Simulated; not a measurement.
# Spin waves in Fe

Fe, cubic, space group Im3̄m (No. 229), with a = 2.886 Å. Magnons computed with PBEsol, from exchange couplings between the atomic moments.

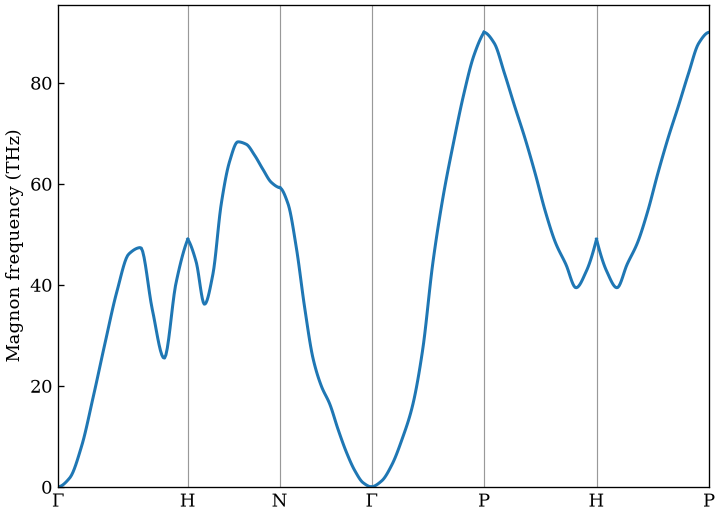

The order computed is ferromagnetic, with moments of 2.32 μB on Fe. Of the magnetic orders that were compared for this material it has the lowest energy; the real crystal may still order differently. The one branch reaches up to 90.00 THz, at P. From Γ towards H the energy starts as the square of the wavevector, as it should in a ferromagnet. The calculation is adiabatic: no gap from magnetic anisotropy, and no damping, which in a metal can wash out the upper branches.

Measured cost: 3.2 min on 4 threads of Arm Neoverse V1, shared host (SCF, exchange couplings and bands, from a saved state, PBEsol, spin-polarised, Fe, 1 atom, k-mesh 20×20×20, cutoff 420 eV). The earlier runs whose files it reads are not counted.
